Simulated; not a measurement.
# CO on a TiAl(101) slab cut from the P4/mmm phase: a line through a two-coordinate scan

One line of a two-coordinate grid on CO on a TiAl(101) slab cut from the P4/mmm phase (12 atoms of substrate and one adsorbate in a 2 × 1 cell): position of C13 along the second surface vector, from above Al11 is varied, at position of C13 along the first surface vector, from above Al11 = 0.167.

Method: DFT PBE, scalar-relativistic, plane waves, PAW.

4 further runs of the same task are left out: 4 set aside as unsound or not needed.

## Step 1: Starting point

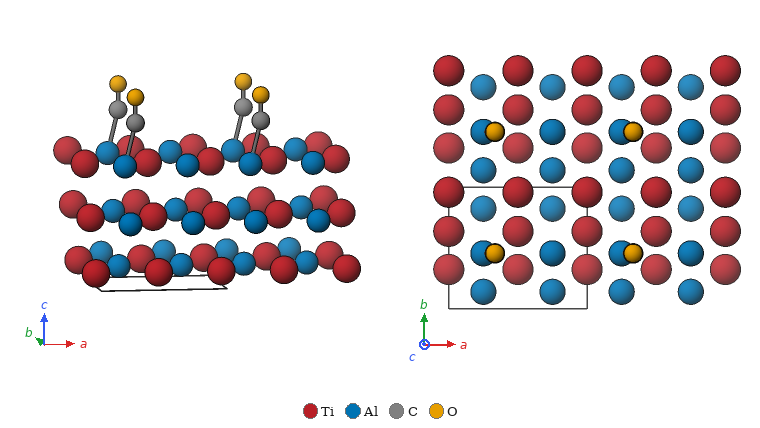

The starting structure, seen from the side (left, normal up) and from above (right) (titanium red, aluminium blue, carbon grey, oxygen amber; 2×2 surface cells, with atoms on the cell's edges repeated; the outline under the slab is one cell, and the vacuum is left out).

Structure file:

```
Ti Al C O
1.0
     5.64418    0.00000    0.00000
     0.00000    4.95825    0.00000
     0.00000    0.00000   21.33732
Ti Al C O
6 6 1 1
Direct
  0.00000 0.32396 0.18747
  0.50000 0.32396 0.18747
  0.00000 0.63771 0.29552
  0.50000 0.63771 0.29552
  0.00000 0.95957 0.39980
  0.50000 0.95957 0.39980
  0.25000 0.82396 0.18747
  0.75000 0.82396 0.18747
  0.25000 0.14022 0.29455
  0.75000 0.14022 0.29455
  0.25000 0.45661 0.40714
  0.75000 0.45661 0.40714
  0.33333 0.45661 0.49782
  0.33333 0.45661 0.55171
```

This is the geometry of the first run shown, built on a cell relaxed beforehand with the same method.

## Step 2: What is varied

Atoms count from 1 in the order of the input.

CO is moved over the surface cell; relaxed at each place: the height of the adsorbate's atoms; substrate rigid; the origin of the map has the adsorbate above Al11.

- position of C13 along the first surface vector, from above Al11: 6 values from 0.000 to 0.833, periodic
- position of C13 along the second surface vector, from above Al11: 6 values from 0.000 to 0.833, periodic

Relaxed at each point: the height of the adsorbate's atoms; substrate rigid. Points are written as (first, second).

The two vectors of the plane (Å): (2.822, 0.000, 0.000); (0.000, 4.958, 0.000).

## Step 3: Grid point (1/6, 0/6) of the map's two axes

input.yaml

```yaml
crystal:
  lattice:
    - [5.6441828185, 0.0, 0.0]
    - [0.0, 4.9582470464, 0.0]
    - [0.0, 0.0, 21.3373158495]
  atoms:
    - { symbol: Ti, position: [0.0, 0.3239558521, 0.1874650039] }
    - { symbol: Ti, position: [0.5, 0.3239558521, 0.1874650039] }
    - { symbol: Al, position: [0.25, 0.8239558521, 0.1874650039] }
    - { symbol: Al, position: [0.75, 0.8239558521, 0.1874650039] }
    - { symbol: Ti, position: [0.0, 0.6377058009, 0.2955249637] }
    - { symbol: Ti, position: [0.5, 0.6377058009, 0.2955249637] }
    - { symbol: Al, position: [0.25, 0.140217807, 0.2945495963] }
    - { symbol: Al, position: [0.75, 0.140217807, 0.2945495963] }
    - { symbol: Ti, position: [0.0, 0.9595688062, 0.3998010289] }
    - { symbol: Ti, position: [0.5, 0.9595688062, 0.3998010289] }
    - { symbol: Al, position: [0.25, 0.4566105095, 0.407141925] }
    - { symbol: Al, position: [0.75, 0.4566105095, 0.407141925] }
    - { symbol: C, position: [0.3333333333, 0.4566105095, 0.4978151471] }
    - { symbol: O, position: [0.3333333333, 0.4566105095, 0.5517113357] }
basis:
  ecutwfc: 420
kpoints:
  mp_grid: { grid: [5, 6, 1] }
hamiltonian:
  xc: pbe
scf:
  occupations: { method: gaussian, width: 0.1 }
output:
  forces: true
  eigenvalues: true
relax:
  adjacent_minimum: "off"
  f_tol: 0.025
  max_steps: 16
  constraints:
    - { sites: [0, 1, 2, 3, 4, 5, 6, 7, 8, 9, 10, 11] }
    - { sites: [12, 13], fix: xy }
efield:
  axis: 3
  dipole_correction: true
  ramp_width: 0.04
```

Launch:

```
$ dft run input.yaml --threads 4 --pin off --max-ram 12288MiB --backend cpu --events-out ev --progress --plain --runs-dir out
```

The log of the run:

```text
Warning: RAYON_NUM_THREADS=4 ignored (pool sized by the plan → 4); use --threads N
Engine: dft, aarch64-unknown-linux-gnu
Pseudopotentials: kind: paw
Pseudopotential: Ti, paw, valence charge 12, recommended cutoff 420 eV (normal), Ti.paw
Pseudopotential: Al, paw, valence charge 3, recommended cutoff 420 eV (normal), Al.paw
Pseudopotential: C, paw, valence charge 4, recommended cutoff 420 eV (normal), C.paw
Pseudopotential: O, paw, valence charge 6, recommended cutoff 420 eV (normal), O.paw
Functional definition: PBE
  parameter kappa = 0.804
  parameter beta = 0.06672455060314922
  exchange = pbe_x(kappa = kappa, mu = beta*pi^2/3)
  correlation = pbe_c(beta = beta)
Crystal: 14 atoms, lattice volume = 597.130 Å³
Basis set: ecut = 420 eV, 11749 PW (Γ), exchange–correlation on 80×72×288 points (8 copies of the dense FFT grid, shifted against one another)
Bands: 64, of which v1, the nominal top of the filled ones, is band 50 counted from 1 (49 counted from 0)
Symmetry: 1 space group operations
Space group: P1 (ITA 1), of the structure as read, at distance tolerance 8.4e-5 Å
k-points: 16 of 30 (time reversal used)
Non-local potential: Ti, projectors of the file, l = 0: 3, l = 1: 2, l = 2: 3, l = 3: 1
Non-local potential: Al, projectors of the file, l = 0: 2, l = 1: 2, l = 2: 1
Non-local potential: C, projectors of the file, l = 0: 2, l = 1: 2, l = 2: 1
Non-local potential: O, projectors of the file, l = 0: 2, l = 1: 2, l = 2: 1
PAW form: soft (Blöchl's): semilocal exchange-correlation on the pseudo side does not see the compensation charge
PAW one-centre angular grid: Ti, 590 points (default); XC on 64 Gauss nodes
PAW one-centre angular grid: Al, 110 points (default); XC on 64 Gauss nodes
PAW one-centre angular grid: C, 110 points (default); XC on 64 Gauss nodes
PAW one-centre angular grid: O, 110 points (default); XC on 64 Gauss nodes
Initial density: superposition of atomic densities (neutral atoms: chi_scale 0, normalization atom), corrected by the library's trained network
Initial wavefunctions: pseudopotential atomic-orbital guess
Functional: x = pbe(κ = 0.804, μ = 0.2195149727645171), c = pbe(β = 0.06672455060314922)
SCF iter   1: F=—  HF=-19038.773096 eV  |F-HF|=—  |Δ(HF+E_count)|=         —  Δρ=6.81e-3  dr2=1.76e0  ethr=1.77e-3  p=-0.144 e·Å  D=-4.37e-2 V/Å  ΔV_dip=0.93 eV  dr2_dipole=3.06e-1  V_vac-E_F(+/−)=5.33/4.40 eV  ⟨swp⟩=7.6  Hψ=4996  notcnv=0
efield: sawtooth ramp at fractional position 0.8496 (placed from the atoms, in the widest stretch of the axis that holds none; the zero of the levels goes with the place), width 0.0400; the density the first Hamiltonian is built on has a dipole p = -0.144 e·Å; the dipole correction subtracts the counter field D = -4.37e-2 V/Å, which shifts the + side's vacuum level by +0.93 eV against the − side's; the planar-averaged density in the ramp window peaks in size at 3.2e-5 e/Å³
preconditioner: auto → LDOS  [metal: Δε(μ)=0.021 eV  Ē_g=4.324 eV  σ=0.100 eV  W_gap=0.12  n_scr=84 (ndim 8)  ℏωp=10.7 eV  f_vac=0.542  D(μ)=14.57/eV (n_scr^D=98)  β→1.0]
SCF iter   2: F=—  HF=-19038.731747 eV  |F-HF|=—  |Δ(HF+E_count)|=   4.13e-2  Δρ=2.71e-3  dr2=1.38e-1  ethr=1.76e-3  p=-0.085 e·Å  D=-2.58e-2 V/Å  ΔV_dip=0.55 eV  dr2_dipole=1.89e-2  V_vac-E_F(+/−)=4.73/4.18 eV  ⟨swp⟩=1.4  Hψ=1201  notcnv=0  defer=5
SCF iter   3: F=—  HF=-19038.731304 eV  |F-HF|=—  |Δ(HF+E_count)|=   4.43e-4  Δρ=9.04e-4  dr2=1.70e-2  ethr=1.38e-4  p=-0.090 e·Å  D=-2.71e-2 V/Å  ΔV_dip=0.58 eV  dr2_dipole=2.13e-3  V_vac-E_F(+/−)=4.78/4.20 eV  ⟨swp⟩=1.7  Hψ=987  notcnv=0  defer=65
SCF iter   4: F=—  HF=-19038.731008 eV  |F-HF|=—  |Δ(HF+E_count)|=   2.96e-4  Δρ=1.91e-4  dr2=2.79e-4  ethr=1.70e-5  p=-0.087 e·Å  D=-2.63e-2 V/Å  ΔV_dip=0.56 eV  dr2_dipole=1.50e-5  V_vac-E_F(+/−)=4.76/4.20 eV  ⟨swp⟩=2.0  Hψ=1289  notcnv=0  defer=65
SCF iter   5: F=—  HF=-19038.731376 eV  |F-HF|=—  |Δ(HF+E_count)|=   3.68e-4  Δρ=9.33e-5  dr2=5.98e-5  ethr=2.79e-7  p=-0.087 e·Å  D=-2.63e-2 V/Å  ΔV_dip=0.56 eV  dr2_dipole=1.16e-6  V_vac-E_F(+/−)=4.76/4.19 eV  ⟨swp⟩=2.3  Hψ=1466  notcnv=0  defer=24
SCF iter   6: F=-19038.731419 eV  HF=-19038.731410 eV  |F-HF|=8.83e-6  |Δ(HF+E_count)|=   3.36e-5  Δρ=3.40e-5  dr2=5.31e-6  ethr=1.56e-8  p=-0.086 e·Å  D=-2.62e-2 V/Å  ΔV_dip=0.56 eV  dr2_dipole=2.59e-7  V_vac-E_F(+/−)=4.75/4.20 eV  ⟨swp⟩=15.6  Hψ=5158  notcnv=0
SCF 1 converged in 6 iterations: F = -19038.731419 eV  dr2 = 5.31e-6
relax step   1: F+E_penalty+E_count = -19038.73141855 eV  Δ(F+E_penalty+E_count) = +0.000e0 eV  max|allowed force component| = 1.184e0 eV/Å  Δτ_max = 0.0000 Å  (6 SCF iters, dr2 threshold 1.56e-5 eV, accepted)
[... 10 lines left out ...]
relax step   2: F+E_penalty+E_count = -19038.73780150 eV  Δ(F+E_penalty+E_count) = -6.383e-3 eV  max|allowed force component| = 2.631e-1 eV/Å  Δτ_max = 0.0059 Å  (4 SCF iters, dr2 threshold 8.77e-5 eV, accepted)
[... 7 lines left out ...]
relax step   3: F+E_penalty+E_count = -19038.73838371 eV  Δ(F+E_penalty+E_count) = -5.822e-4 eV  max|allowed force component| = 2.317e-2 eV/Å  Δτ_max = 0.0071 Å  (4 SCF iters, dr2 threshold 4.33e-6 eV, accepted)
[... 7 lines left out ...]
relax step   4: F+E_penalty+E_count = -19038.73838464 eV  Δ(F+E_penalty+E_count) = -9.274e-7 eV  max|allowed force component| = 2.285e-2 eV/Å  Δτ_max = 0.0000 Å  (3 SCF iters, accepted)
SCF converged after 3 iterations
Free energy (F): -19038.738385 eV
Harris-Foulkes:  -19038.738385 eV  (|F-HF|=1.11e-7)
Internal energy: -19038.661285 eV  (E = F + TS)
E sigma→0 (E₀):  -19038.699835 eV
Entropy (-TS):   -0.077100 eV (-5.507 meV/atom)
Fermi energy:    0.987376 eV
Dipole field:    D = -0.030004 V/Å  (p = -0.099010 e·Å, saw-weighted, corrected)
Work function:   Φ+ = 4.8359 eV   Φ− = 4.1957 eV
Levels:          The Fermi level and band energies are counted from a zero that moves with the ramp; work functions are not
--- Per-component energies (eV) ---
  E_band       = -1980.469458
  E_kinetic    = 2024.108964
  E_local      = -52124.037357  (includes V_loc(G=0)·N_el)
  E_nonlocal   = 194.777699
  E_hartree    = 25034.634801
  E_xc         = -936.656206
  E_vxc        = -1047.448117  (∫ρ·V_xc dr)
  E_paw        = -9350.196390  (= ΣΔE_a)
  E_vpaw       = -1093.838458  (= ΣTr[D̂ρ^β])
  E_aug_tail   = 0.003179  (compensation charges beyond the density's cutoff)
  E_efield     = 0.001485  (sawtooth field / dipole correction)
  E_vefield    = -3.285760  (∫n·V_field dr)
  E_ewald      = 16118.702539
  E_smearing   = -0.077100  (= −TS)
  E_closure    = -0.000000  (closes the sum)
  Σ components = -19038.738385   (vs F -19038.738385, Δ=0.00e0)
--- Forces (eV/Å), atoms counted from 1 ---
  atom   1  Ti    -0.05997350     0.01826042     0.31690326
  atom   2  Ti     0.06748100    -0.00834025     0.29477194
  atom   3  Al     0.01290597     0.05361684    -0.25522886
  atom   4  Al     0.00031315     0.02405435    -0.32585163
  atom   5  Ti     0.07253927    -0.06176312     0.09595519
  atom   6  Ti    -0.07624991    -0.14047837     0.33037756
  atom   7  Al    -0.00999726    -0.11096530    -0.12000470
  atom   8  Al     0.05247465    -0.03792760     0.02692901
  atom   9  Ti    -0.24852696     0.08424488    -0.20729395
  atom  10  Ti     0.16229630     0.05021082     0.07080665
  atom  11  Al     0.01003920     0.04131154    -0.18573045
  atom  12  Al     0.10254951    -0.04135823    -0.01383980
  atom  13  C     -0.32965729     0.23977874    -0.02285314
  atom  14  O      0.24383157    -0.11064793    -0.00508526
  max |Σ_I F_I| component: 1.44e-4 eV/Å
--- Band table (eV; the first three rows and the last of 16) ---
  k-point 0: bands = ["-55.9026", "-55.8461", "-55.7930", "-55.7342", "-55.5049", "-55.4464", "-32.3507", "-32.2959", "-32.2324", "-32.2305", "-32.1893", "-32.1696", "-32.1574", "-32.1261", "-32.0856", "-32.0299", "-31.9476", "-31.9187", "-31.8604", "-31.7741", "-31.7051", "-31.6526", "-31.6051", "-31.4831", "-22.9658", "-8.9650", "-7.4749", "-6.5997", "-5.8826", "-5.7858", "-5.2982", "-3.8301", "-3.2638", "-2.9668", "-2.3121", "-1.7122", "-1.3396", "-1.2028", "-1.1831", "-1.1539", "-0.7877", "-0.6720", "-0.6067", "-0.5649", "-0.0296", "0.1683", "0.3177", "0.5140", "0.5717", "0.7294", "1.0082", "1.1349", "1.5757", "1.8557", "1.9386", "2.1258", "2.2140", "2.4077", "2.6502", "2.8106", "2.8472", "2.8878", "2.9943", "3.0809"]
[... 3 lines left out ...]
--- Relaxed structure (4 steps of the walk, 4 accepted, 0 SCFs on fresh bases) ---
  F+E_penalty+E_count = -19038.73838464 eV   max|allowed force component| = 2.285e-2 eV/Å
  atoms:
    - { symbol: Ti, position: [0.0, 0.32395585210000005, 0.18746500390000004] }
    - { symbol: Ti, position: [0.5, 0.32395585210000005, 0.18746500390000004] }
    - { symbol: Al, position: [0.25, 0.8239558521000001, 0.18746500390000004] }
    - { symbol: Al, position: [0.7500000000000001, 0.8239558521000001, 0.18746500390000004] }
    - { symbol: Ti, position: [0.0, 0.6377058009000002, 0.29552496370000003] }
    - { symbol: Ti, position: [0.5, 0.6377058009000002, 0.29552496370000003] }
    - { symbol: Al, position: [0.25, 0.14021780700000006, 0.29454959630000005] }
    - { symbol: Al, position: [0.7500000000000001, 0.14021780700000006, 0.29454959630000005] }
    - { symbol: Ti, position: [0.0, 0.9595688062000002, 0.39980102890000013] }
    - { symbol: Ti, position: [0.5, 0.9595688062000002, 0.39980102890000013] }
    - { symbol: Al, position: [0.25, 0.4566105095000001, 0.4071419250000001] }
    - { symbol: Al, position: [0.7500000000000001, 0.4566105095000001, 0.4071419250000001] }
    - { symbol: C, position: [0.3333333333, 0.4566105095000001, 0.4973131185862272] }
    - { symbol: O, position: [0.3333333333, 0.4566105095000001, 0.551760508044351] }
```

Run time: 57 s. Hardware: 4 threads of Arm Neoverse V1, shared host; peak memory 1.4 GiB.

Relaxation path:

```
step  E - E(step 1) (eV/cell)  largest force component (eV/Å)
   1                   0.0000                          1.1845
   2                  -0.0064                          0.2631
   3                  -0.0070                          0.0232
   4                  -0.0070                          0.0229
```

Step 1 is the start.

The cell repeats along c, and a dipole correction in the vacuum removes the field between the copies.

Atoms 1, 2, 3, 4, 5, 6, 7, 8, 9, 10, 11, 12 (counted from 1; the input counts from 0) are held at their places.

This gives work function 4.84 eV (top face), 4.20 eV (bottom face); dipole along +c -0.099 e·Å per cell.

(Continued in part 2 of 4.)
